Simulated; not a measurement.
# CaI2 (P-3m1): the host for defect calculations, part 2 of 4

Before any defect goes in: CaI2 (P-3m1) at rest, and how it screens a charge.

Plane-wave PAW DFT, PBEsol; relaxation of the host's cell and atoms; PAW set soft_1 (the session's first sound run).

So far. Step 3 (Dielectric tensors of the host): The principal values of the electronic dielectric tensor are 3.49, 3.92 and 3.92. The principal values of the static dielectric tensor are 4.08, 6.75 and 6.75.

### Step 4. Defect free supercell relaxed in its symmetry

This step: plane-wave PAW DFT, PBEsol; relaxation of the defect-free supercell in its symmetry; PAW set soft_1.

System of this step: CaI2 (P-3m1). The cell holds 54 atoms: 18 Ca and 36 I. Cell: a = 13.280 Å, b = 13.280 Å, c = 14.289 Å, α = 90.0°, β = 90.0°, γ = 120.0°.

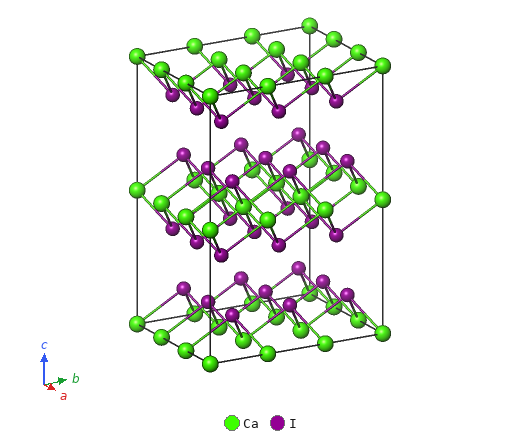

The cell of this step (calcium green, iodine purple). Bonds to atoms that aren't drawn are left out. Some periodic images of atoms are drawn too.

The input, pristine.symmetric/input.yaml:

```yaml
crystal:
  lattice:
    - [13.27952915, 8.46e-08, 0.0]
    - [-6.6397646483, 11.5004095519, 0.0]
    - [0.0, 0.0, 14.2885843401]
  atoms:
    - { symbol: Ca, position: [0.0, 0.0, 0.0] }
    - { symbol: I, position: [0.1111111111, 0.2222222222, 0.1235599352] }
    - { symbol: I, position: [0.2222222222, 0.1111111111, 0.3764400648] }
    - { symbol: Ca, position: [0.0, 0.0, 0.5] }
    - { symbol: I, position: [0.1111111111, 0.2222222222, 0.6235599352] }
    - { symbol: I, position: [0.2222222222, 0.1111111111, 0.8764400648] }
    - { symbol: Ca, position: [0.0, 0.3333333333, 0.0] }
    - { symbol: I, position: [0.1111111111, 0.5555555556, 0.1235599352] }
    - { symbol: I, position: [0.2222222222, 0.4444444444, 0.3764400648] }
    - { symbol: Ca, position: [0.0, 0.3333333333, 0.5] }
    - { symbol: I, position: [0.1111111111, 0.5555555556, 0.6235599352] }
    - { symbol: I, position: [0.2222222222, 0.4444444444, 0.8764400648] }
    - { symbol: Ca, position: [0.0, 0.6666666667, 0.0] }
    - { symbol: I, position: [0.1111111111, 0.8888888889, 0.1235599352] }
    - { symbol: I, position: [0.2222222222, 0.7777777778, 0.3764400648] }
    - { symbol: Ca, position: [0.0, 0.6666666667, 0.5] }
    - { symbol: I, position: [0.1111111111, 0.8888888889, 0.6235599352] }
    - { symbol: I, position: [0.2222222222, 0.7777777778, 0.8764400648] }
    - { symbol: Ca, position: [0.3333333333, 0.0, 0.0] }
    - { symbol: I, position: [0.4444444444, 0.2222222222, 0.1235599352] }
    - { symbol: I, position: [0.5555555556, 0.1111111111, 0.3764400648] }
    - { symbol: Ca, position: [0.3333333333, 0.0, 0.5] }
    - { symbol: I, position: [0.4444444444, 0.2222222222, 0.6235599352] }
    - { symbol: I, position: [0.5555555556, 0.1111111111, 0.8764400648] }
    - { symbol: Ca, position: [0.3333333333, 0.3333333333, 0.0] }
    - { symbol: I, position: [0.4444444444, 0.5555555556, 0.1235599352] }
    - { symbol: I, position: [0.5555555556, 0.4444444444, 0.3764400648] }
    - { symbol: Ca, position: [0.3333333333, 0.3333333333, 0.5] }
    - { symbol: I, position: [0.4444444444, 0.5555555556, 0.6235599352] }
    - { symbol: I, position: [0.5555555556, 0.4444444444, 0.8764400648] }
    - { symbol: Ca, position: [0.3333333333, 0.6666666667, 0.0] }
    - { symbol: I, position: [0.4444444444, 0.8888888889, 0.1235599352] }
    - { symbol: I, position: [0.5555555556, 0.7777777778, 0.3764400648] }
    - { symbol: Ca, position: [0.3333333333, 0.6666666667, 0.5] }
    - { symbol: I, position: [0.4444444444, 0.8888888889, 0.6235599352] }
    - { symbol: I, position: [0.5555555556, 0.7777777778, 0.8764400648] }
    - { symbol: Ca, position: [0.6666666667, 0.0, 0.0] }
    - { symbol: I, position: [0.7777777778, 0.2222222222, 0.1235599352] }
    - { symbol: I, position: [0.8888888889, 0.1111111111, 0.3764400648] }
    - { symbol: Ca, position: [0.6666666667, 0.0, 0.5] }
    - { symbol: I, position: [0.7777777778, 0.2222222222, 0.6235599352] }
    - { symbol: I, position: [0.8888888889, 0.1111111111, 0.8764400648] }
    - { symbol: Ca, position: [0.6666666667, 0.3333333333, 0.0] }
    - { symbol: I, position: [0.7777777778, 0.5555555556, 0.1235599352] }
    - { symbol: I, position: [0.8888888889, 0.4444444444, 0.3764400648] }
    - { symbol: Ca, position: [0.6666666667, 0.3333333333, 0.5] }
    - { symbol: I, position: [0.7777777778, 0.5555555556, 0.6235599352] }
    - { symbol: I, position: [0.8888888889, 0.4444444444, 0.8764400648] }
    - { symbol: Ca, position: [0.6666666667, 0.6666666667, 0.0] }
    - { symbol: I, position: [0.7777777778, 0.8888888889, 0.1235599352] }
    - { symbol: I, position: [0.8888888889, 0.7777777778, 0.3764400648] }
    - { symbol: Ca, position: [0.6666666667, 0.6666666667, 0.5] }
    - { symbol: I, position: [0.7777777778, 0.8888888889, 0.6235599352] }
    - { symbol: I, position: [0.8888888889, 0.7777777778, 0.8764400648] }
basis:
  ecutwfc: 420
  xc_grid: 2
hamiltonian:
  xc: pbesol
  pseudopotentials: { kind: paw, paw: { folder: soft_1 }, xc_functional: pbe }
kpoints:
  mp_grid: { grid: [1, 1, 1] }
scf:
  occupations: { method: fermi_dirac, width: 0.01 }
  max_iter: 100
  lower_state_search: "off"
output:
  forces: true
relax:
  f_tol: 0.015
  max_steps: 60
  escape_saddle: false
checkpoint:
  write: "../pristine.symmetric.run"
  compress: false
  write_wavefunctions: false
  write_every: 100000
```

Run with:

```
> dft run input.yaml --threads 6 --pin off --max-ram 65945MiB --backend cuda --events-out ev --progress --plain --runs-dir out
```

Numbers of over 12 decimals in the logs are rounded to 6 here.

The program printed:

```text
[...]
device memory: the entry about to start is reckoned to put 4.8 GiB on a device that reports 78.6 GiB free
GPU FFT provider: cuFFT
GPU libraries: cuBLAS 13.8.2, cuFFT 12.4.0, cuSOLVER 12.3.4
Crystal: 54 atoms, lattice volume = 2182.153 Å³
Basis set: ecut = 420 eV, 42707 PW (Γ), exchange–correlation on 180×180×192 points (8 copies of the dense FFT grid, shifted against one another)
Bands: 476, of which v1, the nominal top of the filled ones, is band 396 counted from 1 (395 counted from 0)
Symmetry: 216 space group operations
[...]
k-points: 1
[...]
GPU buffer pool allocated for 777600 grid points (all kernels)
GPU transforms: local potential and band sums: pruned to the plane-wave sphere, on 90×90×96
[...]
SCF iter   1: F=—  HF=-300025.036032 eV  |F-HF|=—  |Δ(HF+E_count)|=         —  Δρ=7.78e-2  dr2=4.87e2  ethr=3.10e-3  ⟨swp⟩=14.0  Hψ=2799  notcnv=0
[...]
SCF iter   9: F=-299940.239537 eV  HF=-299940.239528 eV  |F-HF|=8.33e-6  |Δ(HF+E_count)|=   9.40e-5  Δρ=9.16e-6  dr2=3.67e-6  ethr=7.10e-10  ⟨swp⟩=3.0  Hψ=1576  notcnv=0
SCF 1 converged in 9 iterations: F = -299940.239537 eV  dr2 = 3.67e-6
[...]
relax step   1: F+E_penalty+E_count = -299940.23953683 eV  Δ(F+E_penalty+E_count) = +0.000e0 eV  max|allowed force component| = 1.980e-2 eV/Å  Δτ_max = 0.0000 Å  (9 SCF iters, dr2 threshold 5.63e-6 eV, accepted)
[...]
SCF iter   6: F=-299940.241232 eV  HF=-299940.241232 eV  |F-HF|=4.66e-9  |Δ(HF+E_count)|=   5.82e-8  Δρ=4.30e-7  dr2=5.51e-9  ethr=1.26e-11  ⟨swp⟩=4.0  Hψ=1380  notcnv=0
SCF 2 converged in 6 iterations: F = -299940.241232 eV  dr2 = 5.51e-9
relax step   2: F+E_penalty+E_count = -299940.24123205 eV  Δ(F+E_penalty+E_count) = -1.695e-3 eV  max|allowed force component| = 5.723e-3 eV/Å  Δτ_max = 0.0068 Å  (6 SCF iters, accepted)
NSCF: frozen V_eff on 1 k-points
the band table was solved once a step of the walk had ended and its energy, with any forces and stress, was formed, with the checks that follow a solve (2627 applications of the Hamiltonian). They found nothing against the state; [...]
SCF converged after 6 iterations
Free energy (F): -299940.241232 eV
[...]
Internal energy: -299940.241232 eV  (E = F + TS)
E sigma→0 (E₀):  -299940.241232 eV
Fermi energy:    5.894724 eV
[...]
--- Forces (eV/Å), atoms counted from 1 ---
  atom   1  Ca    -0.00000000    -0.00000000    -0.00000000
  atom   2  I     -0.00000000     0.00000000     0.00572314
  atom   3  I      0.00000000    -0.00000000    -0.00572314
  atom   4  Ca    -0.00000000     0.00000000     0.00000000
  atom   5  I     -0.00000000     0.00000000     0.00572314
  atom   6  I      0.00000000    -0.00000000    -0.00572314
  atom   7  Ca     0.00000000    -0.00000000     0.00000000
  atom   8  I     -0.00000000     0.00000000     0.00572314
  atom   9  I      0.00000000    -0.00000000    -0.00572314
  atom  10  Ca     0.00000000     0.00000000    -0.00000000
  atom  11  I     -0.00000000    -0.00000000     0.00572314
  atom  12  I      0.00000000    -0.00000000    -0.00572314
  atom  13  Ca     0.00000000    -0.00000000     0.00000000
  atom  14  I      0.00000000     0.00000000     0.00572314
  atom  15  I      0.00000000    -0.00000000    -0.00572314
  atom  16  Ca    -0.00000000     0.00000000    -0.00000000
  atom  17  I     -0.00000000     0.00000000     0.00572314
  atom  18  I      0.00000000     0.00000000    -0.00572314
  atom  19  Ca    -0.00000000     0.00000000    -0.00000000
  atom  20  I     -0.00000000     0.00000000     0.00572314
  atom  21  I      0.00000000     0.00000000    -0.00572314
  atom  22  Ca     0.00000000     0.00000000     0.00000000
  atom  23  I     -0.00000000    -0.00000000     0.00572314
  atom  24  I      0.00000000     0.00000000    -0.00572314
  atom  25  Ca    -0.00000000    -0.00000000    -0.00000000
  atom  26  I      0.00000000     0.00000000     0.00572314
  atom  27  I      0.00000000     0.00000000    -0.00572314
  atom  28  Ca     0.00000000     0.00000000     0.00000000
  atom  29  I      0.00000000     0.00000000     0.00572314
  atom  30  I      0.00000000     0.00000000    -0.00572314
  atom  31  Ca     0.00000000    -0.00000000     0.00000000
  atom  32  I      0.00000000     0.00000000     0.00572314
  atom  33  I     -0.00000000    -0.00000000    -0.00572314
  atom  34  Ca     0.00000000     0.00000000     0.00000000
  atom  35  I      0.00000000    -0.00000000     0.00572314
  atom  36  I      0.00000000    -0.00000000    -0.00572314
  atom  37  Ca     0.00000000    -0.00000000    -0.00000000
  atom  38  I     -0.00000000     0.00000000     0.00572314
  atom  39  I      0.00000000    -0.00000000    -0.00572314
  atom  40  Ca     0.00000000     0.00000000    -0.00000000
  atom  41  I     -0.00000000     0.00000000     0.00572314
  atom  42  I      0.00000000     0.00000000    -0.00572314
  atom  43  Ca    -0.00000000    -0.00000000     0.00000000
  atom  44  I      0.00000000     0.00000000     0.00572314
  atom  45  I      0.00000000     0.00000000    -0.00572314
  atom  46  Ca    -0.00000000     0.00000000     0.00000000
  atom  47  I     -0.00000000     0.00000000     0.00572314
  atom  48  I      0.00000000    -0.00000000    -0.00572314
  atom  49  Ca     0.00000000    -0.00000000    -0.00000000
  atom  50  I      0.00000000     0.00000000     0.00572314
  atom  51  I     -0.00000000     0.00000000    -0.00572314
  atom  52  Ca     0.00000000     0.00000000    -0.00000000
  atom  53  I      0.00000000    -0.00000000     0.00572314
  atom  54  I      0.00000000     0.00000000    -0.00572314
  max |Σ_I F_I| component: 2.69e-17 eV/Å
--- Band table (eV) ---
[...]
--- Relaxed structure (2 steps of the walk, 2 accepted, 0 SCFs on fresh bases) ---
  F+E_penalty+E_count = -299940.24123205 eV   max|allowed force component| = 5.723e-3 eV/Å
  atoms:
    - { symbol: Ca, position: [0, 0, 0] }
    - { symbol: I, position: [0.111111, 0.222222, 0.123087] }
    - { symbol: I, position: [0.222222, 0.111111, 0.376913] }
    - { symbol: Ca, position: [0, 0, 0.500000] }
    - { symbol: I, position: [0.111111, 0.222222, 0.623087] }
    - { symbol: I, position: [0.222222, 0.111111, 0.876913] }
    - { symbol: Ca, position: [-2.7755575615628914e-17, 0.333333, 0] }
    - { symbol: I, position: [0.111111, 0.555556, 0.123087] }
    - { symbol: I, position: [0.222222, 0.444444, 0.376913] }
    - { symbol: Ca, position: [-2.7755575615628914e-17, 0.333333, 0.500000] }
    - { symbol: I, position: [0.111111, 0.555556, 0.623087] }
    - { symbol: I, position: [0.222222, 0.444444, 0.876913] }
    - { symbol: Ca, position: [-5.551115123125783e-17, 0.666667, 0] }
    - { symbol: I, position: [0.111111, 0.888889, 0.123087] }
    - { symbol: I, position: [0.222222, 0.777778, 0.376913] }
    - { symbol: Ca, position: [-5.551115123125783e-17, 0.666667, 0.500000] }
    - { symbol: I, position: [0.111111, 0.888889, 0.623087] }
    - { symbol: I, position: [0.222222, 0.777778, 0.876913] }
    - { symbol: Ca, position: [0.333333, 0.0, 0] }
    - { symbol: I, position: [0.444444, 0.222222, 0.123087] }
    - { symbol: I, position: [0.555556, 0.111111, 0.376913] }
    - { symbol: Ca, position: [0.333333, 0.0, 0.500000] }
    - { symbol: I, position: [0.444444, 0.222222, 0.623087] }
    - { symbol: I, position: [0.555556, 0.111111, 0.876913] }
    - { symbol: Ca, position: [0.333333, 0.333333, 0] }
    - { symbol: I, position: [0.444444, 0.555556, 0.123087] }
    - { symbol: I, position: [0.555556, 0.444444, 0.376913] }
    - { symbol: Ca, position: [0.333333, 0.333333, 0.500000] }
    - { symbol: I, position: [0.444444, 0.555556, 0.623087] }
    - { symbol: I, position: [0.555556, 0.444444, 0.876913] }
    - { symbol: Ca, position: [0.333333, 0.666667, 0] }
    - { symbol: I, position: [0.444444, 0.888889, 0.123087] }
    - { symbol: I, position: [0.555556, 0.777778, 0.376913] }
    - { symbol: Ca, position: [0.333333, 0.666667, 0.500000] }
    - { symbol: I, position: [0.444444, 0.888889, 0.623087] }
    - { symbol: I, position: [0.555556, 0.777778, 0.876913] }
    - { symbol: Ca, position: [0.666667, 0.0, 0] }
    - { symbol: I, position: [0.777778, 0.222222, 0.123087] }
    - { symbol: I, position: [0.888889, 0.111111, 0.376913] }
    - { symbol: Ca, position: [0.666667, 0.0, 0.500000] }
    - { symbol: I, position: [0.777778, 0.222222, 0.623087] }
    - { symbol: I, position: [0.888889, 0.111111, 0.876913] }
    - { symbol: Ca, position: [0.666667, 0.333333, 0] }
    - { symbol: I, position: [0.777778, 0.555556, 0.123087] }
    - { symbol: I, position: [0.888889, 0.444444, 0.376913] }
    - { symbol: Ca, position: [0.666667, 0.333333, 0.500000] }
    - { symbol: I, position: [0.777778, 0.555556, 0.623087] }
    - { symbol: I, position: [0.888889, 0.444444, 0.876913] }
    - { symbol: Ca, position: [0.666667, 0.666667, 0] }
    - { symbol: I, position: [0.777778, 0.888889, 0.123087] }
    - { symbol: I, position: [0.888889, 0.777778, 0.376913] }
    - { symbol: Ca, position: [0.666667, 0.666667, 0.500000] }
    - { symbol: I, position: [0.777778, 0.888889, 0.623087] }
    - { symbol: I, position: [0.888889, 0.777778, 0.876913] }
```

Elapsed: 4.2 s, on 1 × NVIDIA H100 80GB HBM3 with 6 threads of AMD EPYC 7R13 (Zen 3), shared host; peak memory 1.4 GiB; 6 s of CPU time.

Step by step:

| step | energy less that of the first step (eV) | largest force component (eV/Å) |
| --- | --- | --- |
| 1 | 0.0000 | 0.0198 |
| 2 | -0.0017 | 0.0057 |

The run keeps the 216 symmetry operations that it works with, so distortions that break them were not tested.

From the first step to the last the energy fell by 0.002 eV, and the largest move was 0.007 Å (I5 and 35 other atoms alike).

(Part 2 of 4 ends here.)

[Logs are printed without paths, hosts, clocks, repeated set-up lines and the standing remarks that a program may print on its own settings, such as how far it seeks lower states.]

[Hosts, paths, dates, database ids (printed as entryN), source tags and the programs' standing remarks are cut or masked in the printed files.]

[Runs of the host that timed out are not shown.]

[For some hosts the program warned that the k-mesh of the response run may be too coarse for force constants and the static dielectric constant; such warnings are not always shown.]
